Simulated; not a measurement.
# B₂H₅NSi: one molecule under many settings, part 2 of 2

Gaussian basis; the settings change from run to run. The steps go on from the part before.

## (7) rPW86-PBE/def2-TZVPP

Options: charge +1, multiplicity 2, atoms shaken by 0.08 Å, a point charge of 2.00 e beside it.

Contents of in.yaml:

```yaml
crystal:
  periodic: [false, false, false]
  atoms:
    - {symbol: N, position_ang: [-0.627274, 1.157689, -1.287908]}
    - {symbol: B, position_ang: [0.292037, 0.464927, -0.640824]}
    - {symbol: B, position_ang: [1.305341, -0.172871, 0.037324]}
    - {symbol: Si, position_ang: [-0.042326, -1.092892, 1.078011]}
    - {symbol: H, position_ang: [-0.817870, 1.143004, -2.239054]}
    - {symbol: H, position_ang: [-1.169523, 2.075407, -0.853571]}
    - {symbol: H, position_ang: [2.722473, -0.357484, 0.255273]}
    - {symbol: H, position_ang: [-1.353870, -0.998042, 0.861098]}
    - {symbol: H, position_ang: [0.135068, -1.679157, 2.622228]}
basis:
  gaussian: {orbitals: def2-TZVPP, point_charges: [{charge: 2.00, position_ang: [7.449, -0.075, -0.123]}]}
total_charge: 1
magnetization: {spin_polarized: true, initial_magnetization: 1}
hamiltonian: {xc: {name: rPW86-PBE}}
output: {forces: true}
```

Launch:

```
$ dft run in.yaml --threads 2 --pin off --events-out ev --progress --plain --max-ram 4352MiB
```

What it wrote, cut to the lines that bear on the results:

```text
Functional definition: rPW86-PBE
  name "rPW86-PBE"
  cite "Murray, Lee & Langreth, J. Chem. Theory Comput. 5, 2754 (2009) doi:10.1021/ct900365q"
  cite "Perdew, Burke & Ernzerhof, Phys. Rev. Lett. 77, 3865 (1996) doi:10.1103/PhysRevLett.77.3865"
  parent pbe
[...]
1076 factors; their error is unknown
[...]
mean field -10803.25715459 eV, -397.0123777206 hartree, gradient 2.5e-5 eV, S^2 0.754196; 3 other end points of the search recorded, 0 dependent functions left out
[...]
reference -10803.25727404 eV, -397.0123821100 hartree; 18, 17 occupied and 187, 188 virtual orbitals, 1076 factors
Total energy: -10803.25727404 eV, -397.0123821100 hartree
Atom 0 at    -0.627274     1.157689    -1.287908 Å, force    -2.350497     3.777929     2.923054 eV/Å
Atom 1 at     0.292037     0.464927    -0.640824 Å, force    -4.100793     4.450988    -4.524676 eV/Å
Atom 2 at     1.305341    -0.172871     0.037324 Å, force     8.591861    -4.710014     4.377997 eV/Å
Atom 3 at    -0.042326    -1.092892     1.078011 Å, force     3.396821    -1.639859     4.262917 eV/Å
Atom 4 at    -0.817870     1.143004    -2.239054 Å, force    -0.379382    -0.249960    -2.474221 eV/Å
Atom 5 at    -1.169523     2.075407    -0.853571 Å, force     1.499639    -2.956826    -1.037909 eV/Å
Atom 6 at     2.722473    -0.357484     0.255273 Å, force    -3.368882     0.488278    -0.559407 eV/Å
Atom 7 at    -1.353870    -0.998042     0.861098 Å, force    -3.635150     0.214847    -1.021912 eV/Å
Atom 8 at     0.135068    -1.679157     2.622228 Å, force    -0.021174     0.616812    -1.932371 eV/Å
Dipole moment:    -0.778852     0.190534    -0.141702 e Å
```

Wall time 13 s (2 threads of Arm Neoverse V2, shared host).

Largest force 10.732 eV/Å, ⟨S²⟩ 0.754.

## (8) PBE/6-31G*

This run has finite nuclei, D3(BJ) with three-body dispersion, relativity set to none.

Contents of in.yaml:

```yaml
crystal:
  periodic: [false, false, false]
  atoms:
    - {symbol: N, position_ang: [-0.645027, 1.208839, -1.286896]}
    - {symbol: B, position_ang: [0.333518, 0.517533, -0.632770]}
    - {symbol: B, position_ang: [1.332134, -0.357591, 0.159262]}
    - {symbol: Si, position_ang: [-0.007388, -1.148977, 1.182054]}
    - {symbol: H, position_ang: [-0.866251, 1.049631, -2.256855]}
    - {symbol: H, position_ang: [-1.201626, 1.926193, -0.852083]}
    - {symbol: H, position_ang: [2.497655, -0.309521, 0.383694]}
    - {symbol: H, position_ang: [-1.443406, -1.063625, 0.800528]}
    - {symbol: H, position_ang: [0.088991, -1.868682, 2.486068]}
basis:
  gaussian: {orbitals: "6-31G*", nuclear_model: gaussian}
hamiltonian: {xc: {name: PBE}, dispersion: d3bjatm, pseudopotentials: {relativity: none}}
```

Same command.

What it wrote:

```text
Functional definition: PBE
  name "PBE"
  cite "Perdew, Burke & Ernzerhof, Phys. Rev. Lett. 77, 3865 (1996) doi:10.1103/PhysRevLett.77.3865"
  parent pbe
  parameter kappa = 0.804
  parameter beta = 0.06672455060314922
  exchange = pbe_x(kappa = kappa, mu = beta*pi^2/3)
  correlation = pbe_c(beta = beta)
888 factors; their error is unknown
mean field evaluation 1: about -10781.6650 eV, gradient 6.3e1 eV
mean field evaluation 2: about -10757.6989 eV, gradient 1.0e2 eV
mean field evaluation 4: about -10791.0434 eV, gradient 1.2e1 eV
mean field evaluation 8: about -10791.5332 eV, gradient 1.5e-1 eV
mean field evaluation 16: about -10791.4612 eV, gradient 4.7e-4 eV
mean field -10791.46118597 eV, -396.5788838692 hartree, gradient 7.6e-5 eV, S^2 0.000000; 0 other end points of the search recorded, 0 dependent functions left out
reference -10791.46121980 eV, -396.5788851124 hartree; 18, 18 occupied and 56, 56 virtual orbitals, 888 factors
Total energy: -10791.64006719 eV, -396.5854576328 hartree
```

Wall time 0.75 s (2 threads of Arm Neoverse V2, shared host).

## (9) B2PLYP/def2-SVPD

Options: coordinates scaled by 0.96.

Contents of in.yaml:

```yaml
crystal:
  periodic: [false, false, false]
  atoms:
    - {symbol: N, position_ang: [-0.619225, 1.160485, -1.235421]}
    - {symbol: B, position_ang: [0.320177, 0.496831, -0.607460]}
    - {symbol: B, position_ang: [1.278849, -0.343288, 0.152892]}
    - {symbol: Si, position_ang: [-0.007093, -1.103018, 1.134771]}
    - {symbol: H, position_ang: [-0.831601, 1.007645, -2.166581]}
    - {symbol: H, position_ang: [-1.153561, 1.849145, -0.818000]}
    - {symbol: H, position_ang: [2.397749, -0.297140, 0.368347]}
    - {symbol: H, position_ang: [-1.385670, -1.021080, 0.768507]}
    - {symbol: H, position_ang: [0.085432, -1.793935, 2.386625]}
basis:
  gaussian: {orbitals: def2-SVPD}
hamiltonian: {xc: {name: B2PLYP}}
output: {forces: true}
```

The command is unchanged.

What it wrote, cut to the lines that bear on the results:

```text
Functional definition: B2PLYP
  name "B2PLYP"
  cite "Grimme, J. Chem. Phys. 124, 034108 (2006) doi:10.1063/1.2148954"
  cite "Becke, Phys. Rev. A 38, 3098 (1988) doi:10.1103/PhysRevA.38.3098"
  cite "Lee, Yang & Parr, Phys. Rev. B 37, 785 (1988) doi:10.1103/PhysRevB.37.785"
[...]
1217 factors; integrals over basis functions are off by at most 8.8e-4 eV
[...]
mean field -10784.64558673 eV, -396.3284152168 hartree, gradient 5.3e-6 eV, S^2 0.000000; 0 other end points of the search recorded, 0 dependent functions left out
8 core orbitals not correlated: weight in the atoms' cores, before any rotation towards them, 1.000 or more for the frozen orbitals, at most 0.000 for the correlated occupied ones
reference -10784.64575969 eV, -396.3284215731 hartree; 10, 10 occupied and 106, 106 virtual orbitals, 1217 factors
second order -15.41106522 eV of doubles, -0.00000000 eV of singles
[...]
Total energy: -10788.80674730 eV, -396.4813350473 hartree
Atom 0 at    -0.619225     1.160485    -1.235421 Å, force    -0.737064     0.512194    -0.461824 eV/Å
Atom 1 at     0.320177     0.496831    -0.607460 Å, force     1.191247    -0.411808     0.403543 eV/Å
Atom 2 at     1.278849    -0.343288     0.152892 Å, force     1.443700    -0.506977    -0.212517 eV/Å
Atom 3 at    -0.007093    -1.103018     1.134771 Å, force    -0.328092    -0.492965     0.504630 eV/Å
Atom 4 at    -0.831601     1.007645    -2.166581 Å, force    -0.544326    -0.354519    -2.336362 eV/Å
Atom 5 at    -1.153561     1.849145    -0.818000 Å, force    -1.365327     1.742056     1.016307 eV/Å
Atom 6 at     2.397749    -0.297140     0.368347 Å, force     1.479330     0.052641     0.294934 eV/Å
Atom 7 at    -1.385670    -1.021080     0.768507 Å, force    -1.209577     0.048993    -0.291651 eV/Å
Atom 8 at     0.085432    -1.793935     2.386625 Å, force     0.070110    -0.589616     1.082940 eV/Å
Dipole moment:    -0.583871     0.375289    -0.321210 e Å
```

It took 7 s on 2 threads of Arm Neoverse V2, shared host; peak memory 0.46 GiB.

Largest force 2.436 eV/Å, dipole 3.67 D.

## (10) wB97/def2-TZVPP

Set apart from the defaults: the search for lower states set to off.

Contents of in.yaml:

```yaml
crystal:
  periodic: [false, false, false]
  atoms:
    - {symbol: N, position_ang: [-0.645027, 1.208839, -1.286896]}
    - {symbol: B, position_ang: [0.333518, 0.517533, -0.632770]}
    - {symbol: B, position_ang: [1.332134, -0.357591, 0.159262]}
    - {symbol: Si, position_ang: [-0.007388, -1.148977, 1.182054]}
    - {symbol: H, position_ang: [-0.866251, 1.049631, -2.256855]}
    - {symbol: H, position_ang: [-1.201626, 1.926193, -0.852083]}
    - {symbol: H, position_ang: [2.497655, -0.309521, 0.383694]}
    - {symbol: H, position_ang: [-1.443406, -1.063625, 0.800528]}
    - {symbol: H, position_ang: [0.088991, -1.868682, 2.486068]}
basis:
  gaussian: {orbitals: def2-TZVPP}
hamiltonian: {xc: {name: wB97}}
scf: {lower_state_search: off}
output: {forces: true}
```

Launched as before.

What it wrote, cut to the lines that bear on the results:

```text
Functional definition: wB97
  name "wB97"
  cite "Chai & Head-Gordon, J. Chem. Phys. 128, 084106 (2008) doi:10.1063/1.2834918"
  cite "Becke, J. Chem. Phys. 107, 8554 (1997) doi:10.1063/1.475007"
[...]
  # The coefficients of nought are those of the uniform gas.
[...]
      + integral(e_c_pw_opposite_spin*poly(b97_u_opposite, 1, cos1, cos2, cos3, cos4))
[...]
1076 factors; their error is unknown
393 factors; integrals over basis functions are off by at most 2.9e-5 eV
[...]
mean field -10800.63845740 eV, -396.9161423736 hartree, gradient 6.5e-6 eV, S^2 0.000000; 0 other end points of the search recorded, 0 dependent functions left out
[...]
reference -10800.63844531 eV, -396.9161419296 hartree; 18, 18 occupied and 187, 187 virtual orbitals, 1076 factors
Total energy: -10800.63844531 eV, -396.9161419296 hartree
Atom 0 at    -0.645027     1.208839    -1.286896 Å, force    -0.274649     0.204301    -0.196517 eV/Å
Atom 1 at     0.333518     0.517533    -0.632770 Å, force     0.129477    -0.159186     0.190348 eV/Å
Atom 2 at     1.332134    -0.357591     0.159262 Å, force    -0.121389    -0.240332     0.183227 eV/Å
Atom 3 at    -0.007388    -1.148977     1.182054 Å, force     0.145109     0.152414    -0.149462 eV/Å
Atom 4 at    -0.866251     1.049631    -2.256855 Å, force     0.026387     0.002561     0.046340 eV/Å
Atom 5 at    -1.201626     1.926193    -0.852083 Å, force     0.028591    -0.032997    -0.007055 eV/Å
Atom 6 at     2.497655    -0.309521     0.383694 Å, force     0.005678     0.030388     0.002834 eV/Å
Atom 7 at    -1.443406    -1.063625     0.800528 Å, force     0.082782    -0.022667     0.033315 eV/Å
Atom 8 at     0.088991    -1.868682     2.486068 Å, force    -0.021985     0.065517    -0.103030 eV/Å
Dipole moment:    -0.611595     0.381401    -0.316044 e Å
Checks for a lower state left out: stability, starts, cluster_reference, orbital_swaps, neighbouring_geometries, increment
```

Wall time 4.8 s (2 threads of Arm Neoverse V2, shared host).

Largest force 0.395 eV/Å, dipole 3.78 D.

## (11) The runs in one table

| level | charge | multiplicity | geometry | functions | energy (eV) | time |
| --- | --- | --- | --- | --- | --- | --- |
| B97/def2-mTZVP | 0 | 1 | relaxed | 94 | -10799.389 | 2.5 s |
| B2PLYP/aug-pcseg-2 | 1 | 2 | relaxed | 303 | -10787.979 | 59 s |
| BHLYP/cc-pVTZ | 0 | 1 | relaxed | 194 | -10800.064 | 1.8 s |
| r2SCANh/cc-pVTZ-DK | 0 | 1 | relaxed | 194 | -10816.823 | 5.5 s |
| r2SCAN/cc-pVTZ-DK | 0 | 1 | relaxed | 194 | -10816.975 | 4.5 s |
| rPW86-PBE/def2-TZVPP | 1 | 2 | shaken, point charge | 205 | -10803.257 | 13 s |
| PBE/6-31G* | 0 | 1 | relaxed | 74 | -10791.640 | 0.75 s |
| B2PLYP/def2-SVPD | 0 | 1 | scaled | 124 | -10788.807 | 7 s |
| wB97/def2-TZVPP | 0 | 1 | relaxed | 205 | -10800.638 | 4.8 s |

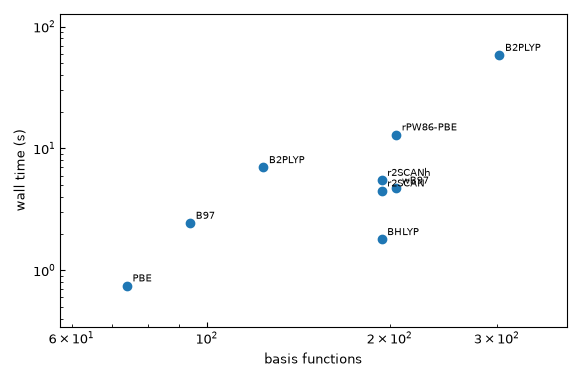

Wall time against the number of basis functions (shared host).

## (12) Summary of results

What follows sums up all 2 parts.

| quantity | value |
| --- | --- |
| runs | 9 |
| quickest | PBE/6-31G*, 0.75 s |
| slowest | B2PLYP/aug-pcseg-2, 59 s |
| spread of total energies, same state and geometry | 25.3 eV |
| dipole, same state and geometry | 3.78 to 3.84 D |

**Reading.** Run time spans a factor of 78, from PBE/6-31G* to B2PLYP/aug-pcseg-2. The jobs differ in tasks and options as well as level. The totals spread over 25 eV; they can't be compared across methods or bases. Some of these runs are scalar-relativistic and others not, which shifts the totals of all-electron atoms past neon by eV; core potentials, where a basis has them, take the core out of the total altogether. At the PBE0-D4/def2-TZVP geometry and in the same state, runs without warnings or point charges leave forces up to 0.39 eV/Å (wB97/def2-TZVPP), against 2.4 eV/Å where the atoms were moved. At that geometry and state the dipole changes by 2 % between the lowest and highest value.
